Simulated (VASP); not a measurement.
# AlGa3P4: accuracy against cost in the plane-wave cutoff and SCF threshold, part 4 of 4

How sensitive are energy, pressure and forces of AlGa3P4 to the plane-wave cutoff and SCF threshold? The atoms are off their equilibrium sites, so that forces can be compared too. The series runs use r2SCAN, on a cell relaxed with PBE. The cell is invented: it takes the structure of a Materials Project entry for AlGa3N4 (space group 215 there), with some of its atoms replaced by other elements, volume scaled by an estimate. It may not be a known or stable phase.

VASP 6.6.1, plane waves and PAW; the level of theory is named at each step.

Still holding for the runs below: Spin-orbit coupling is off here; it would split degenerate levels.

So far. Step 11 (Plane-wave cutoff: ENCUT = 570): Against the run before the energy moves by -0.65 meV an atom and the pressure by +0.04 GPa, after 13 cycles in 7.2 min.

**13. SCF threshold: EDIFF = 0.01**

This step: r2SCAN; plane waves and PAW (Ga_d, P, Al); invented cell (VASP 6.6.1).

EDIFF stops the electronic loop; forces need it tighter than energies do.

Contents of INCAR:

```
SYSTEM = AlGa3P4
PREC = Accurate
ENCUT = 400
EDIFF = 0.01
NELM = 100
ISMEAR = -1
SIGMA = 0.05
LREAL = .FALSE.
ALGO = Normal
METAGGA = R2SCAN
LASPH = .TRUE.
NBANDS = 39
LORBIT = 11
LWAVE = .FALSE.
LCHARG = .FALSE.
KPAR = 4
ISIF = 2
```

Contents of POSCAR:

```
AlGa3P4
1.0
    5.5009048488      0.0000000000      0.0000000000
    0.0000000000      5.5009048488      0.0000000000
    0.0000000000      0.0000000000      5.5009048488
Ga P Al
3 4 1
Direct
    0.5029580000      0.4979510000      0.0036300000
    0.5096220000     -0.0042190000      0.5020810000
    0.0007460000      0.4980350000      0.4916470000
    0.7419380000      0.7534500000      0.2497270000
    0.7469530000      0.2458930000      0.7491650000
    0.2510200000      0.7521330000      0.7506290000
    0.2439490000      0.2429650000      0.2469930000
   -0.0034280000     -0.0016960000      0.0078940000
```

Contents of KPOINTS:

```
Automatic mesh
0
Gamma
5 5 5
0 0 0
```

PAW data sets: Ga_d, P and Al (PBE family, release 64).

Command:

```sh
$ mpirun -np 4 vasp_std
```

Log:

```text
[... set-up lines as in an earlier step ...]
 entering main loop
       N       E                     dE             d eps       ncg     rms          rms(c)
DAV:   1     0.421347500562E+03    0.42135E+03   -0.24490E+04  5133   0.182E+03
DAV:   2    -0.223482679829E+02   -0.44370E+03   -0.42550E+03  5534   0.498E+02
DAV:   3    -0.863300541810E+02   -0.63982E+02   -0.62039E+02  5700   0.144E+02
DAV:   4    -0.896663883940E+02   -0.33363E+01   -0.33177E+01  6493   0.354E+01
DAV:   5    -0.897510237351E+02   -0.84635E-01   -0.84542E-01  6914   0.529E+00    0.993E+00
DAV:   6    -0.814333753574E+02    0.83176E+01   -0.27662E+00  7172   0.199E+01    0.663E+00
DAV:   7    -0.814315098624E+02    0.18655E-02   -0.12206E+00  5749   0.560E+00    0.291E+00
DAV:   8    -0.814491124813E+02   -0.17603E-01   -0.52353E-02  5951   0.179E+00    0.101E+00
DAV:   9    -0.814481884453E+02    0.92404E-03   -0.14649E-02  3690   0.129E+00
   1 F= -.81448188E+02 E0= -.81448188E+02  d E =-.220288E-08
```

The job ended after 1.9 min (4 MPI ranks of Intel Xeon Platinum 8488C (Sapphire Rapids), shared host; peak memory 1.4 GiB).

Parts of OUTCAR (step 13):

```text
   NELECT =      62.0000    total number of electrons

 E-fermi :   5.1182

 k-point     1 :       0.0000    0.0000    0.0000
  band No.  band energies     occupation
    ...
     27       1.6809      2.00000
     28       1.7006      2.00000
     29       4.0594      2.00000
     30       4.1745      2.00000
     31       4.2824      2.00000
     32       5.9565      0.00000
     33       6.1035      0.00000
     34       6.1518      0.00000
     35       6.2584      0.00000
     36       6.3232      0.00000
    ...

  Total       -2.9089901     -2.9333014     -2.9104988      0.3867428      0.9946427     -0.1252143
  in kB      -27.9995099    -28.2335104    -28.0140316      3.7224637      9.5736004     -1.2052087
  external PRESSURE =     -28.0823507 kB  Pullay stress =       0.0000000 kB

 POSITION                                       TOTAL-FORCE (eV/Angst)
 -----------------------------------------------------------------------------------
      2.76672      2.73918      0.01997        -0.524789     -0.087090     -0.375847
      2.80338      5.47770      2.76190        -0.848962      0.273975      0.116574
      0.00410      2.73964      2.70450        -0.048041      0.136592      0.460629
      4.08133      4.14466      1.37372         0.521224     -0.508191      0.001449
      4.10892      1.35263      4.12109         0.443557      0.328463      0.150344
      1.38084      4.13741      4.12914        -0.159948     -0.271788      0.033098
      1.34194      1.33653      1.35868         0.624058      0.256170      0.332340
      5.48205      5.49158      0.04342        -0.007098     -0.128132     -0.718586
 -----------------------------------------------------------------------------------
    total drift:                               -0.036534      0.061288     -0.056227

  FREE ENERGIE OF THE ION-ELECTRON SYSTEM (eV)
  ---------------------------------------------------
  free  energy   TOTEN  =       -81.4481884453 eV

  energy  without entropy=      -81.4481884431  energy(sigma->0) =      -81.44818844

[... 7 parts as in an earlier step ...]

[... 10 further parts left out ...]
```

Numbers from this step:

```
SCF cycles                     : 9
free energy (TOTEN)            : -81.4482 eV
Fermi energy                   : 5.118 eV
pressure                       : -2.808 GPa
gap on the k-mesh              : 1.674 eV
least direct gap on the k-mesh : 1.674 eV
```

The series starts at -10.1810 eV an atom and -2.81 GPa, after 9 cycles in 1.9 min.

**14. SCF threshold: EDIFF = 0.001**

INCAR: that of step 13 with these lines changed.

```diff
@@ -3,3 +3,3 @@
 ENCUT = 400
-EDIFF = 0.01
+EDIFF = 0.001
 NELM = 100
```

POSCAR is that of step 13.

KPOINTS is that of step 13.

Command:

```sh
$ mpirun -np 4 vasp_std
```

Log:

```text
[... set-up lines as in an earlier step ...]
 entering main loop
       N       E                     dE             d eps       ncg     rms          rms(c)
[... 7 cycles as in an earlier step ...]
DAV:   8    -0.814493570414E+02   -0.17847E-01   -0.54799E-02  6911   0.179E+00    0.103E+00
DAV:   9    -0.814484940343E+02    0.86301E-03   -0.15041E-02  5754   0.104E+00    0.192E-01
DAV:  10    -0.814484557791E+02    0.38255E-04   -0.15210E-03  3749   0.667E-01
   1 F= -.81448456E+02 E0= -.81448456E+02  d E =-.219475E-08
```

It took 2 min on 4 MPI ranks; peak memory 1.4 GiB.

Parts of OUTCAR (step 14):

```text
  Total       -1.9464690     -1.9640077     -1.9428972      0.3847562      1.0079322     -0.1279643
  in kB      -18.7350851    -18.9038984    -18.7007059      3.7033416      9.7015136     -1.2316772
  external PRESSURE =     -18.7798965 kB  Pullay stress =       0.0000000 kB

 POSITION                                       TOTAL-FORCE (eV/Angst)
 -----------------------------------------------------------------------------------
      2.76672      2.73918      0.01997        -0.519263     -0.086541     -0.371268
      2.80338      5.47770      2.76190        -0.840297      0.272920      0.116783
      0.00410      2.73964      2.70450        -0.051823      0.133356      0.450705
      4.08133      4.14466      1.37372         0.519235     -0.501297      0.000242
      4.10892      1.35263      4.12109         0.443191      0.324753      0.153211
      1.38084      4.13741      4.12914        -0.161306     -0.266779      0.036426
      1.34194      1.33653      1.35868         0.618456      0.250500      0.329842
      5.48205      5.49158      0.04342        -0.008194     -0.126911     -0.715940
 -----------------------------------------------------------------------------------
    total drift:                               -0.025041      0.057195     -0.063570

  FREE ENERGIE OF THE ION-ELECTRON SYSTEM (eV)
  ---------------------------------------------------
  free  energy   TOTEN  =       -81.4484557791 eV

  energy  without entropy=      -81.4484557769  energy(sigma->0) =      -81.44845578

[... 2 parts as in an earlier step ...]

[... 1 further part left out ...]
[key lines of the parts left out:]
E-fermi :   5.1154
```

Against the run before the energy moves by -0.03 meV an atom and the pressure by +0.93 GPa, after 10 cycles in 2 min.

**15. SCF threshold: EDIFF = 1E-04**

INCAR: that of step 14 with these lines changed.

```diff
@@ -3,3 +3,3 @@
 ENCUT = 400
-EDIFF = 0.001
+EDIFF = 1E-04
 NELM = 100
```

POSCAR is that of step 14.

KPOINTS is that of step 14.

Command:

```sh
$ mpirun -np 4 vasp_std
```

Log:

```text
[... set-up lines as in an earlier step ...]
 entering main loop
       N       E                     dE             d eps       ncg     rms          rms(c)
[... 8 cycles as in an earlier step ...]
DAV:   9    -0.814484977955E+02    0.85925E-03   -0.15079E-02  5922   0.104E+00    0.192E-01
DAV:  10    -0.814484755577E+02    0.22238E-04   -0.16713E-03  6293   0.654E-01    0.732E-02
DAV:  11    -0.814485107986E+02   -0.35241E-04   -0.18983E-04  4318   0.393E-01
   1 F= -.81448511E+02 E0= -.81448511E+02  d E =-.219187E-08
```

Wall time 2 min (4 MPI ranks); peak memory 1.4 GiB.

From OUTCAR (step 15):

```text
  Total       -2.0101419     -2.0283056     -2.0077849      0.3842083      1.0042624     -0.1270451
  in kB      -19.3479476    -19.5227757    -19.3252605      3.6980683      9.6661915     -1.2228304
  external PRESSURE =     -19.3986613 kB  Pullay stress =       0.0000000 kB

 POSITION                                       TOTAL-FORCE (eV/Angst)
 -----------------------------------------------------------------------------------
      2.76672      2.73918      0.01997        -0.517134     -0.086153     -0.369372
      2.80338      5.47770      2.76190        -0.835230      0.271665      0.116514
      0.00410      2.73964      2.70450        -0.052819      0.133929      0.448045
      4.08133      4.14466      1.37372         0.520950     -0.499122     -0.001281
      4.10892      1.35263      4.12109         0.444858      0.323148      0.155094
      1.38084      4.13741      4.12914        -0.164528     -0.265642      0.038376
      1.34194      1.33653      1.35868         0.613170      0.248800      0.327875
      5.48205      5.49158      0.04342        -0.009268     -0.126625     -0.715251
 -----------------------------------------------------------------------------------
    total drift:                               -0.017212      0.057100     -0.065730

  FREE ENERGIE OF THE ION-ELECTRON SYSTEM (eV)
  ---------------------------------------------------
  free  energy   TOTEN  =       -81.4485107986 eV

  energy  without entropy=      -81.4485107964  energy(sigma->0) =      -81.44851080

[... 2 parts as in an earlier step ...]

[... 1 further part left out ...]
[key lines of the parts left out:]
E-fermi :   5.1167
```

Against the run before the energy moves by -0.01 meV an atom and the pressure by -0.06 GPa, after 11 cycles in 2 min.

**16. SCF threshold: EDIFF = 1E-05**

INCAR: that of step 15 with these lines changed.

```diff
@@ -3,3 +3,3 @@
 ENCUT = 400
-EDIFF = 1E-04
+EDIFF = 1E-05
 NELM = 100
```

POSCAR is that of step 15.

KPOINTS is that of step 15.

Command:

```sh
$ mpirun -np 4 vasp_std
```

Log:

```text
[... set-up lines as in an earlier step ...]
 entering main loop
       N       E                     dE             d eps       ncg     rms          rms(c)
[... 10 cycles as in an earlier step ...]
DAV:  11    -0.814485130783E+02   -0.37521E-04   -0.21263E-04  6102   0.393E-01    0.321E-02
DAV:  12    -0.814485382402E+02   -0.25162E-04   -0.11081E-04  6241   0.842E-02    0.217E-02
DAV:  13    -0.814485370723E+02    0.11679E-05   -0.64306E-06  3640   0.219E-02
   1 F= -.81448537E+02 E0= -.81448537E+02  d E =-.218155E-08
```

Elapsed: 3 min, on 4 MPI ranks; peak memory 1.4 GiB; 11 min of CPU time.

From OUTCAR (step 16):

```text
  Total       -2.1048618     -2.1230300     -2.1018056      0.3838285      1.0039219     -0.1266079
  in kB      -20.2596419    -20.4345145    -20.2302261      3.6944128      9.6629136     -1.2186218
  external PRESSURE =     -20.3081275 kB  Pullay stress =       0.0000000 kB

 POSITION                                       TOTAL-FORCE (eV/Angst)
 -----------------------------------------------------------------------------------
      2.76672      2.73918      0.01997        -0.516929     -0.085502     -0.368840
      2.80338      5.47770      2.76190        -0.832845      0.270656      0.117809
      0.00410      2.73964      2.70450        -0.051377      0.133170      0.445767
      4.08133      4.14466      1.37372         0.521728     -0.497480     -0.002939
      4.10892      1.35263      4.12109         0.444853      0.321986      0.157059
      1.38084      4.13741      4.12914        -0.166194     -0.264179      0.040240
      1.34194      1.33653      1.35868         0.611043      0.247704      0.326068
      5.48205      5.49158      0.04342        -0.010279     -0.126355     -0.715164
 -----------------------------------------------------------------------------------
    total drift:                               -0.010293      0.054640     -0.067167

  FREE ENERGIE OF THE ION-ELECTRON SYSTEM (eV)
  ---------------------------------------------------
  free  energy   TOTEN  =       -81.4485370723 eV

  energy  without entropy=      -81.4485370701  energy(sigma->0) =      -81.44853707

[... 2 parts as in an earlier step ...]

[... 1 further part left out ...]
[key lines of the parts left out:]
E-fermi :   5.1173
```

Against the run before the energy stays within 0.01 meV an atom; the pressure moves by -0.09 GPa, after 13 cycles in 3 min.

**17. SCF threshold: EDIFF = 1E-06**

INCAR: that of step 16 with these lines changed.

```diff
@@ -3,3 +3,3 @@
 ENCUT = 400
-EDIFF = 1E-05
+EDIFF = 1E-06
 NELM = 100
```

POSCAR is that of step 16.

KPOINTS is that of step 16.

Command:

```sh
$ mpirun -np 4 vasp_std
```

Log:

```text
[... set-up lines as in an earlier step ...]
 entering main loop
       N       E                     dE             d eps       ncg     rms          rms(c)
[... 11 cycles as in an earlier step ...]
DAV:  12    -0.814485382498E+02   -0.25171E-04   -0.11090E-04  6409   0.842E-02    0.218E-02
DAV:  13    -0.814485373225E+02    0.92729E-06   -0.86973E-06  6670   0.217E-02
   1 F= -.81448537E+02 E0= -.81448537E+02  d E =-.218161E-08
```

Wall time 3.3 min (4 MPI ranks); peak memory 1.4 GiB.

Parts of OUTCAR (step 17):

```text
  Total       -2.1058829     -2.1240905     -2.1029467      0.3838604      1.0038549     -0.1265379
  in kB      -20.2694701    -20.4447215    -20.2412090      3.6947197      9.6622689     -1.2179483
  external PRESSURE =     -20.3184669 kB  Pullay stress =       0.0000000 kB

 POSITION                                       TOTAL-FORCE (eV/Angst)
 -----------------------------------------------------------------------------------
      2.76672      2.73918      0.01997        -0.517020     -0.085422     -0.368815
      2.80338      5.47770      2.76190        -0.832607      0.270600      0.117955
      0.00410      2.73964      2.70450        -0.051232      0.133005      0.445504
      4.08133      4.14466      1.37372         0.521587     -0.497480     -0.002838
      4.10892      1.35263      4.12109         0.444761      0.322049      0.157005
      1.38084      4.13741      4.12914        -0.166224     -0.264196      0.040177
      1.34194      1.33653      1.35868         0.611024      0.247754      0.326172
      5.48205      5.49158      0.04342        -0.010289     -0.126310     -0.715160
 -----------------------------------------------------------------------------------
    total drift:                               -0.009766      0.054510     -0.067310

  FREE ENERGIE OF THE ION-ELECTRON SYSTEM (eV)
  ---------------------------------------------------
  free  energy   TOTEN  =       -81.4485373225 eV

  energy  without entropy=      -81.4485373203  energy(sigma->0) =      -81.44853732

[... 2 parts as in an earlier step ...]

[... 1 further part left out ...]
[key lines of the parts left out:]
E-fermi :   5.1173
```

Against the run before the energy stays within 0.01 meV an atom and the pressure within 0.01 GPa, after 13 cycles in 3.3 min.

**18. SCF threshold: EDIFF = 1E-08**

INCAR: that of step 17 with these lines changed.

```diff
@@ -3,3 +3,3 @@
 ENCUT = 400
-EDIFF = 1E-06
+EDIFF = 1E-08
 NELM = 100
```

POSCAR is that of step 17.

KPOINTS is that of step 17.

Command:

```sh
$ mpirun -np 4 vasp_std
```

Log:

```text
[... set-up lines as in an earlier step ...]
 entering main loop
       N       E                     dE             d eps       ncg     rms          rms(c)
[... 12 cycles as in an earlier step ...]
DAV:  13    -0.814485373276E+02    0.92221E-06   -0.87482E-06  7022   0.217E-02    0.880E-03
DAV:  14    -0.814485365909E+02    0.73663E-06   -0.77205E-07  6821   0.279E-02    0.368E-03
DAV:  15    -0.814485376312E+02   -0.10402E-05   -0.27887E-07  6099   0.501E-03    0.196E-03
DAV:  16    -0.814485378284E+02   -0.19727E-06   -0.63985E-08  5866   0.462E-03    0.105E-03
DAV:  17    -0.814485378715E+02   -0.43045E-07   -0.12172E-08  3732   0.293E-03    0.416E-04
DAV:  18    -0.814485379500E+02   -0.78519E-07   -0.47655E-09  3598   0.112E-03    0.228E-04
DAV:  19    -0.814485379846E+02   -0.34595E-07   -0.30368E-09  3619   0.947E-04    0.786E-05
DAV:  20    -0.814485379923E+02   -0.76689E-08   -0.11233E-09  3619   0.475E-04
   1 F= -.81448538E+02 E0= -.81448538E+02  d E =-.218025E-08
```

It took 4.2 min on 4 MPI ranks; peak memory 1.4 GiB; 16 min of CPU time.

Parts of OUTCAR (step 18):

```text
  Total       -2.0817805     -2.0998248     -2.0787627      0.3839374      1.0034436     -0.1265447
  in kB      -20.0374806    -20.2111598    -20.0084345      3.6954606      9.6583102     -1.2180141
  external PRESSURE =     -20.0856916 kB  Pullay stress =       0.0000000 kB

 POSITION                                       TOTAL-FORCE (eV/Angst)
 -----------------------------------------------------------------------------------
      2.76672      2.73918      0.01997        -0.516984     -0.085344     -0.368842
      2.80338      5.47770      2.76190        -0.832584      0.270501      0.117929
      0.00410      2.73964      2.70450        -0.051276      0.133026      0.445622
      4.08133      4.14466      1.37372         0.521525     -0.497558     -0.002706
      4.10892      1.35263      4.12109         0.444746      0.322124      0.156839
      1.38084      4.13741      4.12914        -0.166246     -0.264247      0.040010
      1.34194      1.33653      1.35868         0.611057      0.247795      0.326324
      5.48205      5.49158      0.04342        -0.010239     -0.126298     -0.715175
 -----------------------------------------------------------------------------------
    total drift:                               -0.009862      0.054641     -0.067202

  FREE ENERGIE OF THE ION-ELECTRON SYSTEM (eV)
  ---------------------------------------------------
  free  energy   TOTEN  =       -81.4485379923 eV

  energy  without entropy=      -81.4485379901  energy(sigma->0) =      -81.44853799

[... 2 parts as in an earlier step ...]

[... 1 further part left out ...]
[key lines of the parts left out:]
E-fermi :   5.1173
```

Against the run before the energy stays within 0.01 meV an atom; the pressure moves by +0.02 GPa, after 20 cycles in 4.2 min.

**19. The SCF threshold series as a table**

This step: convergence of r2SCAN results with the threshold; plane waves and PAW; invented cell (VASP 6.6.1).

No new run; the numbers come from the runs before.

Differences are taken from the run with EDIFF = 1E-08. Results of the series, by row:

| setting | status | energy less the reference (meV/atom) | pressure (GPa) | largest force difference (meV/Å) | gap (eV) | SCF cycles | wall time (s) |
| --- | --- | --- | --- | --- | --- | --- | --- |
| EDIFF = 0.01 | converged | 0.04369 | -2.808 | 16.38 | 1.674 | 9 | 114 |
| EDIFF = 0.001 | converged | 0.01028 | -1.878 | 7.713 | 1.674 | 10 | 118 |
| EDIFF = 1E-04 | converged | 0.003399 | -1.94 | 2.646 | 1.675 | 11 | 122 |
| EDIFF = 1E-05 | converged | 1.15e-4 | -2.031 | 0.261 | 1.675 | 13 | 182.1 |
| EDIFF = 1E-06 | converged | 8.38e-5 | -2.032 | 0.167 | 1.675 | 13 | 198.1 |
| EDIFF = 1E-08 | converged | 0 | -2.009 | 0 | 1.675 | 20 | 254.1 |

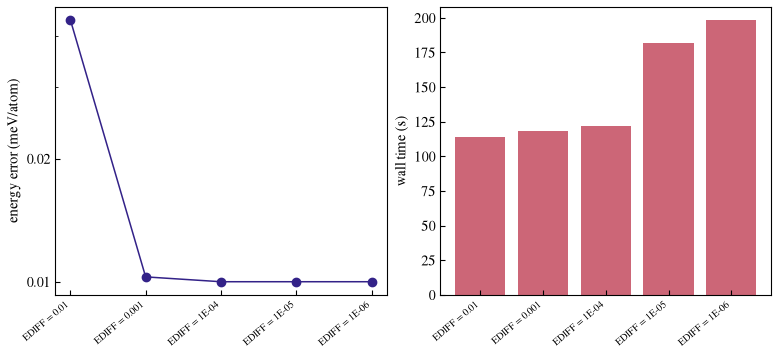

The energy error in size, against the reference run (errors under 0.01 are drawn at 0.01), and the wall time by setting.

**20. What came out**

```
plane-wave cutoff from which the energy stays within 10 meV/atom of the reference : ENCUT = 280
plane-wave cutoff from which the energy stays within 1 meV/atom of the reference  : ENCUT = 450
plane-wave cutoff from which the pressure stays within 0.2 GPa of the reference   : ENCUT = 330
spread of the pressure over the plane-wave cutoff                                 : 79.5 GPa
spread of the energy over the plane-wave cutoff                                   : 997 meV/atom
SCF threshold from which the energy stays within 10 meV/atom of the reference     : EDIFF = 0.01
SCF threshold from which the energy stays within 1 meV/atom of the reference      : EDIFF = 0.01
SCF threshold from which the pressure stays within 0.2 GPa of the reference       : EDIFF = 0.001
spread of the pressure over the SCF threshold                                     : 0.930 GPa
spread of the energy over the SCF threshold                                       : 0.0437 meV/atom
```

From ENCUT = 450 on, the energy stays within 1 meV an atom of the reference, at 70 % of its time. The pressure holds within 0.2 GPa from ENCUT = 330 on. These cutoffs are 0.6 to 2 times the default of the data sets, about 280 eV; at the default the run is off by +4.4 meV an atom, -0.63 GPa, 30.8 meV/Å in forces, and at 1.3 times by +1.4 meV an atom, -0.15 GPa, 22.2 meV/Å in forces. Energy differences between like cells converge faster than these totals. From EDIFF = 0.01 on, the energy stays within 1 meV an atom of the reference, at 45 % of its time. The pressure holds within 0.2 GPa from EDIFF = 0.001 on. The loosest stop saves 11 of 20 cycles and costs +0.0 meV an atom, -0.80 GPa, 16.4 meV/Å in forces. Differences are taken from the run with ENCUT = 570, which is itself not the exact limit. The runs at ENCUT = 170; ENCUT = 210; ENCUT = 250 are over 30 meV an atom or 2 GPa off and describe the material poorly.

[Lines on the potential files, build, host, timing and source positions are cut from VASP's logs without a mark.]

[Logs are printed without paths, hosts, clocks, repeated set-up lines and the standing remarks that a program may print on its own settings, such as how far it seeks lower states.]

[Hosts, paths, dates, database ids (printed as entryN), source tags and the programs' standing remarks are cut or masked in the printed files.]

[A measured line is paired with the nearest computed mode of its activity, which favours agreement.]

[In band tables of VASP the shares of atoms and orbitals are scaled to a sum of 1 inside the atoms' spheres.]
